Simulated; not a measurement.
# Formation energy of O_i in Na₂CrO₄

An O interstitial, placed in a void with 9 neighbours (O_i) in Na₂CrO₄ (Cmcm), in a supercell of 56 atoms. The total energies were computed with PBEsol. Formation energies are given with chemical potentials of the pure elements. For O this is the O-rich limit, where the defect costs the least; other conditions shift all charge states alike. The solid line is the lowest formation energy, dotted lines continue each charge state, and the slope is the charge.

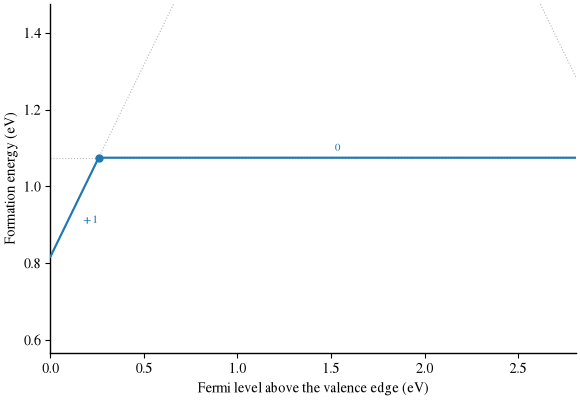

From the valence edge to the conduction edge the lowest charge state goes +1 → 0. The transition level is ε(+1/0) = 0.26 eV, counted from the valence edge.

Charge states from +1 to −2 were run. Only this site was run; in some charge states another one may be lower. The corrections for finite cell size reach 0.66 eV. The gap of 2.81 eV is that of PBEsol, which is as a rule too small; with a hybrid functional levels can move by several tenths of an eV too. The host's structure is taken as given; whether Na₂CrO₄ has it at room conditions isn't tested.

Wall times in the study that this comes from, which may hold more runs than are used here, all on 4 threads of Arm Neoverse V2, shared host:

| run | level | formula | atoms | charge | k-mesh | cutoff | runs | wall time |
| --- | --- | --- | --- | --- | --- | --- | --- | --- |
| relaxation of atoms | PBEsol | Na16Cr8O33 | 57 | -2 to 0 | 1×1×1 | 420 eV | 2 | 2.8 to 3.4 min each |
| relaxation of atoms | PBEsol, spin-polarised | Na16Cr8O33 | 57 | -2 to +1 | 1×1×1 | 420 eV | 4 | 5.5 to 15 min each |
| relaxation of atoms | PBEsol | Na2CrO4 | 56 | 0 | 1×1×1 | 420 eV | 1 | 12 s |
| SCF and bands | PBEsol | Na2CrO4 | 14 | 0 | 6×6×4 | 420 eV | 2 | 22 s each |
| SCF, from a saved state | PBEsol | Na16Cr8O33 | 57 | -2 to 0 | 2×2×2 | 420 eV | 6 | 50 to 83 s each |
| SCF and fields at the nuclei, from a saved state | PBEsol, spin-polarised | Na16Cr8O33 | 57 | -2 to +1 | 2×2×2 | 420 eV | 4 | 1.7 to 3.3 min each |
| SCF | PBEsol | Na2CrO4 | 56 | 0 | 2×2×2 | 420 eV | 1 | 32 s |
| place-levels (post-processing) | PBEsol | Na16Cr8O33 | 57 | 0 | – | – | 1 | 0.54 s |

Each time is that of one step. Some steps read the files of earlier runs, which need not all be listed here.
